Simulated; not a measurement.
# How NiGe absorbs and reflects light

Aim: the dielectric function of NiGe, and the optical constants that follow from it.

Method: DFT, PBE, plane-wave PAW, default files, scalar-relativistic, independent-particle optical response without local fields.

### Step 1. Starting point

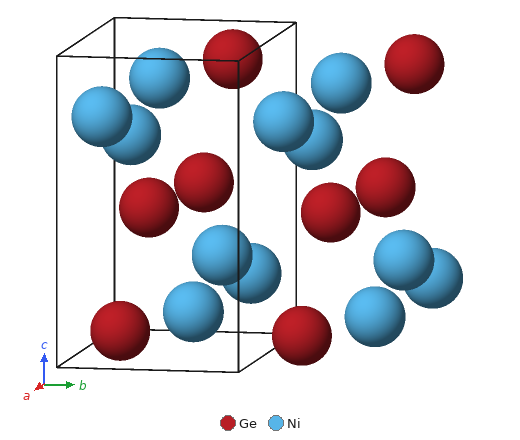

Start, viewed slightly off an axis; germanium red, nickel blue. 1×2×1 cells are drawn. Some periodic images of atoms are drawn too.

As a file:

```cif
data_structure
_symmetry_space_group_name_H-M 'P 1'
_symmetry_Int_Tables_number 1
_cell_length_a 5.3810
_cell_length_b 3.4280
_cell_length_c 5.8110
_cell_angle_alpha 90.000
_cell_angle_beta 90.000
_cell_angle_gamma 90.000
_cell_volume 107.19
loop_
_atom_site_label
_atom_site_type_symbol
_atom_site_fract_x
_atom_site_fract_y
_atom_site_fract_z
_atom_site_occupancy
Ge1 Ge 0.31200 0.75000 0.91700 1
Ge2 Ge 0.68800 0.25000 0.08300 1
Ge3 Ge 0.18800 0.25000 0.41700 1
Ge4 Ge 0.81200 0.75000 0.58300 1
Ni5 Ni 0.49500 0.75000 0.31000 1
Ni6 Ni 0.50500 0.25000 0.69000 1
Ni7 Ni 0.00500 0.25000 0.81000 1
Ni8 Ni 0.99500 0.75000 0.19000 1
```

### Step 2. Ground state and bands

First the ground state: is it a metal or has it a gap?

This step: DFT, PBE, plane-wave PAW, default files, scalar-relativistic, ground state.

Input file input.yaml:

```yaml
crystal:
  lattice:
    - [5.381, 0.0, 0.0]
    - [0.0, 3.428, 0.0]
    - [0.0, 0.0, 5.811]
  atoms:
    - { symbol: Ge, position: [0.312, 0.75, 0.917] }
    - { symbol: Ge, position: [0.688, 0.25, 0.083] }
    - { symbol: Ge, position: [0.188, 0.25, 0.417] }
    - { symbol: Ge, position: [0.812, 0.75, 0.583] }
    - { symbol: Ni, position: [0.495, 0.75, 0.31], spin: 1.0 }
    - { symbol: Ni, position: [0.505, 0.25, 0.69], spin: 1.0 }
    - { symbol: Ni, position: [0.005, 0.25, 0.81], spin: 1.0 }
    - { symbol: Ni, position: [0.995, 0.75, 0.19], spin: 1.0 }
magnetization:
  spin_polarized: true
kpoints:
  mp_grid: { grid: [4, 7, 4] }
  band_path:
    path:
      - [[0.0, 0.0, 0.0], [0.0, -0.5, 0.0], [-0.5, -0.5, 0.0], [-0.5, 0.0, 0.0], [0.0, 0.0, 0.0], [0.0, 0.0, -0.5], [0.0, -0.5, -0.5], [-0.5, -0.5, -0.5], [-0.5, 0.0, -0.5], [0.0, 0.0, -0.5]]
      - [[-0.5, 0.0, 0.0], [-0.5, 0.0, -0.5]]
      - [[0.0, -0.5, -0.5], [0.0, -0.5, 0.0]]
      - [[-0.5, -0.5, 0.0], [-0.5, -0.5, -0.5]]
    npoints: 5
scf:
  occupations: { method: fermi_dirac, width: 0.05 }
  n_extra_bands: 14
hamiltonian:
  xc: pbe
  pseudopotentials: { kind: paw }
output:
  forces: true
  stress: true
  populations: true
  write_bands: true
  write_density: true
  write_potential: true
  elf: true
  volumetric_format: npy
```

Started as:

```
$ dft run input.yaml --threads 4 --pin off --max-ram 8192MiB --backend cpu --events-out ev --progress --plain --runs-dir out
```

Numbers of over 12 decimals in the logs are rounded to 6 here.

The program printed:

```text
Warning: the band count 78 (scf.n_extra_bands) hosts the net moment |M| = 4.0000 μB (N_el = 128) but caps the reachable moment at 2·n_bands − N_el = 28.0000 μB, below the 80 bands that the automatic rule leaves for it — a moment growing past the seed, or the majority channel's smearing tail, pins there with fewer empty majority states than that count leaves; raise or omit scf.n_extra_bands unless the cap is intended
scf.n_extra_bands = 14 over 64 filled bands (N_el = 128.0): the run solves 78 bands
Engine: dft, x86_64-unknown-linux-gnu
Pseudopotentials: kind: paw
Pseudopotential: Ge, paw, valence charge 14, recommended cutoff 420 eV (normal), Ge.paw
Pseudopotential: Ni, paw, valence charge 18, recommended cutoff 420 eV (normal), Ni.paw
Functional definition: PBE
  parameter kappa = 0.804
  parameter beta = 0.066725
  exchange = pbe_x(kappa = kappa, mu = beta*pi^2/3)
  correlation = pbe_c(beta = beta)
Crystal: 8 atoms, lattice volume = 107.190 Å³
Basis set: ecut = 420 eV, 2113 PW (Γ), exchange–correlation on 72×48×80 points (8 copies of the dense FFT grid, shifted against one another)
Bands: 78, of which v1, the nominal top of the filled ones, is band 64 counted from 1 (63 counted from 0)
Symmetry: 8 space group operations
Space group: Pnma (ITA 62), of the structure as read, at distance tolerance 4.8e-5 Å
Magnetic group: BNS 62.441 (UNI 539), of the structure as read, at distance tolerance 4.8e-5 Å
k-points: 36 of 112
Non-local potential: Ge, projectors of the file, l = 0: 2, l = 1: 2, l = 2: 3, l = 3: 1
Non-local potential: Ni, projectors of the file, l = 0: 3, l = 1: 2, l = 2: 3, l = 3: 1
PAW form: soft (Blöchl's): semilocal exchange-correlation on the pseudo side does not see the compensation charge
PAW one-centre angular grid: Ge, 590 points (default); XC on 64 Gauss nodes
PAW one-centre angular grid: Ni, 590 points (default); XC on 64 Gauss nodes
Initial density: superposition of atomic densities (chi_scale 0.1, normalization cell)
Starting moments: Σ|m| = 4 μB on 4 of 8 sites
Initial wavefunctions: pseudopotential atomic-orbital guess
Functional: x = pbe(κ = 0.804, μ = 0.219515), c = pbe(β = 0.066725)
iter 1 solved again at ethr=8.77e-4 eV; its pass at ethr=3.10e-3 eV (dr2=1.12e0 eV) is discarded
SCF iter   1: F=—  HF=-40535.092625 eV  |F-HF|=—  |Δ(HF+E_count)|=         —  Δρ=8.95e-2 (↑8.95e-2 ↓7.72e-2)  dr2=1.13e0  dr2_m=6.44e0  M=0.208 μB ∫|m|=0.561 μB  β_m=0.30  ethr=8.77e-4  ⟨swp⟩=1.6  Hψ=23963  notcnv=0
Mixer restart at iter 1: flushing history
preconditioner: auto → Kerker (q_TF=auto, 2.810 Å⁻¹)  [metal: Δε(μ)=0.025 eV  Ē_g=16.526 eV  σ=0.050 eV  W_gap=0.12  n_scr=38 (ndim 8)  ℏωp=35.1 eV  f_vac=0.000  D(μ)=2.39/eV (n_scr^D=10)]
spin=Collinear: Kerker preconditioning applied to the charge; magnetization (m = ρ↑ − ρ↓) channel mixes plain (no charge-response kernel on spin).
SCF iter   2: F=—  HF=-40536.388268 eV  |F-HF|=—  |Δ(HF+E_count)|=    1.30e0  Δρ=7.71e-2 (↑4.70e-2 ↓7.71e-2)  dr2=1.93e0  dr2_m=3.56e0  M=0.122 μB ∫|m|=0.403 μB  β_m=0.65  ethr=8.77e-4  ⟨swp⟩=2.3  Hψ=7270  notcnv=0
SCF iter   3: F=—  HF=-40541.043589 eV  |F-HF|=—  |Δ(HF+E_count)|=    4.66e0  Δρ=2.77e-2 (↑2.77e-2 ↓2.00e-2)  dr2=5.28e-1  dr2_m=4.51e-1  M=0.039 μB ∫|m|=0.181 μB  β_m=0.79  ethr=8.77e-4  ⟨swp⟩=3.2  Hψ=11960  notcnv=0  defer=188
SCF iter   4: F=—  HF=-40541.543466 eV  |F-HF|=—  |Δ(HF+E_count)|=   5.00e-1  Δρ=2.11e-2 (↑2.02e-2 ↓2.11e-2)  dr2=1.70e0  dr2_m=3.03e-4  M=-0.000 μB ∫|m|=0.026 μB  β_m=0.73  ethr=4.12e-4  ⟨swp⟩=2.7  Hψ=11557  notcnv=0  defer=408
SCF iter   5: F=—  HF=-40541.232516 eV  |F-HF|=—  |Δ(HF+E_count)|=   3.11e-1  Δρ=4.39e-3 (↑4.39e-3 ↓3.19e-3)  dr2=3.37e-2  dr2_m=5.50e-4  M=0.002 μB ∫|m|=0.012 μB  β_m=0.85  ethr=4.12e-4  ⟨swp⟩=3.5  Hψ=9951  notcnv=0  defer=408
SCF iter   6: F=—  HF=-40541.250596 eV  |F-HF|=—  |Δ(HF+E_count)|=   1.81e-2  Δρ=4.93e-3 (↑4.93e-3 ↓4.76e-3)  dr2=5.51e-2  dr2_m=7.60e-6  M=0.000 μB ∫|m|=0.003 μB  β_m=0.85  ethr=2.63e-5  ⟨swp⟩=2.0  Hψ=10390  notcnv=0  defer=412
SCF iter   7: F=—  HF=-40541.246058 eV  |F-HF|=—  |Δ(HF+E_count)|=   4.54e-3  Δρ=7.22e-4 (↑3.88e-4 ↓7.22e-4)  dr2=8.67e-4  dr2_m=1.23e-4  M=-0.001 μB ∫|m|=0.003 μB  β_m=0.92  ethr=2.63e-5  ⟨swp⟩=2.0  Hψ=9668  notcnv=0  defer=412
SCF iter   8: F=—  HF=-40541.246369 eV  |F-HF|=—  |Δ(HF+E_count)|=   3.11e-4  Δρ=2.56e-4 (↑2.56e-4 ↓1.99e-4)  dr2=2.17e-4  dr2_m=1.51e-6  M=-0.000 μB ∫|m|=0.001 μB  β_m=0.96  ethr=6.77e-7  ⟨swp⟩=2.2  Hψ=9116  notcnv=0  defer=412
SCF iter   9: F=—  HF=-40541.246371 eV  |F-HF|=—  |Δ(HF+E_count)|=   1.65e-6  Δρ=7.46e-5 (↑6.73e-5 ↓7.46e-5)  dr2=1.86e-5  dr2_m=2.06e-8  M=-0.000 μB ∫|m|=0.000 μB  β_m=0.98  ethr=1.69e-7  ⟨swp⟩=2.2  Hψ=7120  notcnv=0  defer=412
SCF iter  10: F=—  HF=-40541.246370 eV  |F-HF|=—  |Δ(HF+E_count)|=   1.01e-6  Δρ=1.53e-5 (↑1.53e-5 ↓1.53e-5)  dr2=9.30e-7  dr2_m=4.78e-11  M=0.000 μB ∫|m|=0.000 μB  β_m=0.98  ethr=1.45e-8  ⟨swp⟩=2.0  Hψ=7528  notcnv=0  defer=412
SCF iter  11: F=—  HF=-40541.246370 eV  |F-HF|=—  |Δ(HF+E_count)|=   1.93e-8  Δρ=1.01e-5 (↑9.84e-6 ↓1.01e-5)  dr2=3.22e-7  dr2_m=3.27e-11  M=0.000 μB ∫|m|=0.000 μB  β_m=0.97  ethr=7.27e-10  ⟨swp⟩=2.1  Hψ=8803  notcnv=0  defer=412
SCF iter  12: F=—  HF=-40541.246370 eV  |F-HF|=—  |Δ(HF+E_count)|=   3.30e-8  Δρ=2.15e-6 (↑2.14e-6 ↓2.15e-6)  dr2=1.41e-8  dr2_m=1.99e-13  M=0.000 μB ∫|m|=0.000 μB  β_m=0.91  ethr=2.52e-10  ⟨swp⟩=2.0  Hψ=6561  notcnv=0  defer=412
SCF iter  13: F=-40541.246370 eV  HF=-40541.246370 eV  |F-HF|=7.73e-9  |Δ(HF+E_count)|=   1.48e-9  Δρ=1.61e-6 (↑1.57e-6 ↓1.61e-6)  dr2=8.05e-9  dr2_m=3.46e-13  M=-0.000 μB ∫|m|=0.000 μB  ethr=1.10e-11  ⟨swp⟩=10.4  Hψ=34865  notcnv=0
SCF 1 converged in 13 iterations: F = -40541.246370 eV  dr2 = 8.05e-9
  greatest PAW one-centre occupation: 1.001 electrons in one spin orbital (limit 2), on the Ni atom at site 7 (counted from 0), in its partial waves of l = 1
WARN: the starting moments were not kept: the SCF closed with an absolute magnetisation of 6.6e-7 μB, where they sum to 4 μB in size (4 sites). That is at most 0.1 of that sum. Measured as dr2_m measures the in/out step, that magnetisation stands 1.5e-13 eV from none, at or under the dr2_threshold of 1.0e-7 eV: it is no larger than a step whose dr2_m would equal this threshold. The system may hold no moment; this SCF [...]
NSCF: frozen V_eff on 64 k-points
SCF converged after 13 iterations
Magnetization: -0.0000 μB (64.0000 up, 64.0000 down)
Absolute magnetization: 0.0000 μB (∫|ρ↑−ρ↓|, with the PAW one-centre terms)
Spin contamination: 0.0000 ħ² per cell (⟨S²⟩ above its minimum at these occupations)
Per-site moments (μB) at R_I (Å): [(8.961706765165453e-9, 0.960899), (8.961706647251684e-9, 0.960899), (8.961706448693325e-9, 0.960899), (8.961706478541231e-9, 0.960899), (-1.0044913448178614e-7, 0.960899), (-1.0044913442409228e-7, 0.960899), (-1.0044913436917239e-7, 0.960899), (-1.0044913461503574e-7, 0.960899)]
Free energy (F): -40541.246370 eV
Harris-Foulkes:  -40541.246370 eV  (|F-HF|=7.73e-9)
Internal energy: -40541.230391 eV  (E = F + TS)
E sigma→0 (E₀):  -40541.238380 eV
Entropy (-TS):   -0.015979 eV (-1.997 meV/atom)
Fermi energy:    15.487038 eV
--- Per-component energies (eV) ---
  E_band       = -1568.392466
  E_kinetic    = 1589.530790
  E_local      = -23414.864729  (includes V_loc(G=0)·N_el)
  E_nonlocal   = 4225.588550
  E_hartree    = 10053.442629
  E_xc         = -646.208872
  E_vxc        = -702.507006  (∫ρ·V_xc dr)
  E_paw        = -14609.562162  (= ΣΔE_a)
  E_vpaw       = -3373.042522  (= ΣTr[D̂ρ^β])
  E_aug_tail   = 0.003486  (compensation charges beyond the density's cutoff)
  E_ewald      = -17739.160084
  E_smearing   = -0.015979  (= −TS)
  E_closure    = 0.000000  (closes the sum)
  Σ components = -40541.246370   (vs F -40541.246370, Δ=0.00e0)
--- Forces (eV/Å), atoms counted from 1 ---
  atom   1  Ge    -0.05112683     0.00000000    -0.14403907
  atom   2  Ge     0.05112683     0.00000000     0.14403907
  atom   3  Ge     0.05112683     0.00000000    -0.14403907
  atom   4  Ge    -0.05112683     0.00000000     0.14403907
  atom   5  Ni    -0.07384997     0.00000000     0.04228902
  atom   6  Ni     0.07384997     0.00000000    -0.04228902
  atom   7  Ni     0.07384997     0.00000000     0.04228902
  atom   8  Ni    -0.07384997     0.00000000    -0.04228902
  max |Σ_I F_I| component: 6.94e-18 eV/Å
--- Stress (GPa, compression-positive) ---
        4.205976       0.000000       0.000000
        0.000000       2.509824       0.000000
        0.000000       0.000000       3.881660
  P = ⅓ Tr σ = 3.5325 GPa (35.325 kbar)
--- Band table (eV; the first three rows and the last of 72) ---
  k-point 0 ↑: bands = [... 60 lower, 13.8494, 14.4552, 14.6581, 14.7886, 16.1617, 16.2789, 19.5482, 19.7042, ... 10 higher]
  k-point 1 ↑: bands = [... 60 lower, 14.1838, 14.1873, 14.7312, 15.5008, 16.5273, 16.8054, 18.2316, 18.9390, ... 10 higher]
  k-point 2 ↑: bands = [... 60 lower, 14.2041, 14.2041, 15.2925, 15.2925, 16.7705, 16.7705, 18.1781, 18.1781, ... 10 higher]
  k-point 35 ↓: bands = [... 60 lower, 14.0369, 14.0369, 14.0915, 14.0915, 17.3765, 17.3765, 17.9900, 17.9900, ... 10 higher]
--- Löwdin populations: 8 sites ---
  site symbol       q [e]    m [muB]
     0     Ge     14.3468     0.0000
     1     Ge     14.3468     0.0000
     2     Ge     14.3468     0.0000
     3     Ge     14.3468     0.0000
     4     Ni     17.4742    -0.0000
     5     Ni     17.4742    -0.0000
     6     Ni     17.4742    -0.0000
     7     Ni     17.4742    -0.0000
  spilling = 0.005592 (of n_electrons = 128.000000)
```

Elapsed: 1.8 min, on 4 threads of Intel Xeon at 2.50GHz (Skylake/Cascade Lake), shared host; peak memory 0.84 GiB; 2.9 min of CPU time.

The column dr2 measures how far the density is from self-consistency, as an energy; F and HF (Harris–Foulkes) agree once it is small.

This step gave:

| Quantity | Value |
| --- | --- |
| free energy | -40541.2464 eV |
| Fermi energy | 15.49 eV |
| electrons | 128 |
| symmetry operations | 8 |
| pressure | 3.532 GPa |
| volume | 107.2 Å³ |
| gap on the path | 0 eV |

There are states at the Fermi level within the smearing, so the occupations stay smeared and the carriers get a Drude term. The cell is left with a pressure of 3.5 GPa and forces up to 0.15 eV/Å, as it stands unrelaxed at this level.

Both spins together. Electronic bands along the path, in eV, zero at the Fermi level; # counts the bands kept:

```csv
point,#53,#54,#55,#56,#57,#58,#59,#60
Γ,-0.83,-0.83,-0.70,-0.70,0.68,0.68,0.79,0.79
X,-1.18,-1.18,-1.18,-1.18,-0.48,-0.48,-0.48,-0.48
S,-1.33,-1.33,-1.33,-1.33,0.36,0.36,0.36,0.36
Y,0.72,0.72,0.72,0.72,1.62,1.62,1.62,1.62
Γ,-0.83,-0.83,-0.70,-0.70,0.68,0.68,0.79,0.79
Z,-0.19,-0.19,-0.19,-0.19,1.28,1.28,1.28,1.28
U,-1.46,-1.46,-1.46,-1.46,0.39,0.39,0.39,0.39
R,-1.50,-1.50,-1.50,-1.50,2.47,2.47,2.47,2.47
T,0.67,0.67,0.67,0.67,2.53,2.53,2.53,2.53
Z,-0.19,-0.19,-0.19,-0.19,1.28,1.28,1.28,1.28
jump to Y,0.72,0.72,0.72,0.72,1.62,1.62,1.62,1.62
T,0.67,0.67,0.67,0.67,2.53,2.53,2.53,2.53
jump to U,-1.46,-1.46,-1.46,-1.46,0.39,0.39,0.39,0.39
X,-1.18,-1.18,-1.18,-1.18,-0.48,-0.48,-0.48,-0.48
jump to S,-1.33,-1.33,-1.33,-1.33,0.36,0.36,0.36,0.36
R,-1.50,-1.50,-1.50,-1.50,2.47,2.47,2.47,2.47
```

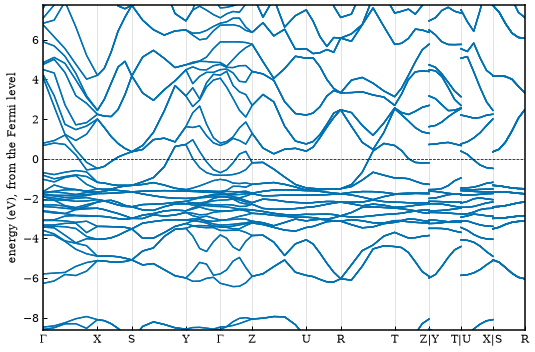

Electronic bands along the path.

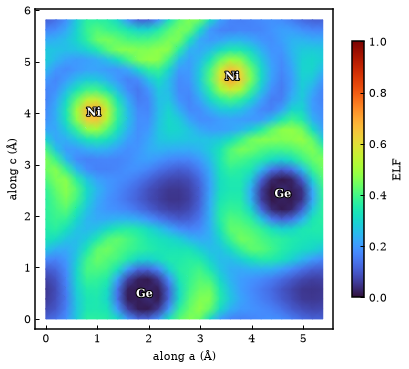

ELF in the ac plane at fractional y = 0.250, with atoms of Ge and Ni within 0.2 Å of it. It is the smooth field of the valence electrons, not physical close to the nuclei. The map starts off the cell's origin, so that atoms lie inside it.

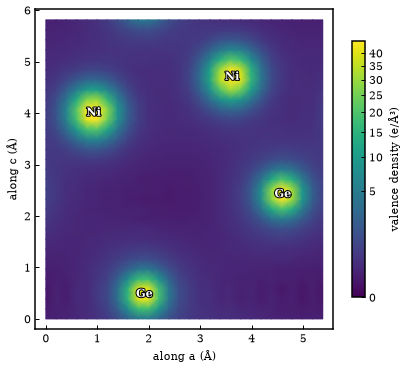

Valence density in the ac plane at fractional y = 0.250, with atoms of Ge and Ni within 0.2 Å of it. It is the smooth field of the valence electrons, not physical close to the nuclei. The map starts off the cell's origin, so that atoms lie inside it. The colour scale is stretched toward low values.

(Part 1 of 2 ends here.)

[Logs are printed without paths, hosts, clocks, repeated set-up lines and the standing remarks that a program may print on its own settings, such as how far it seeks lower states.]

[Hosts, paths, dates, database ids (printed as entryN), source tags and the programs' standing remarks are cut or masked in the printed files.]
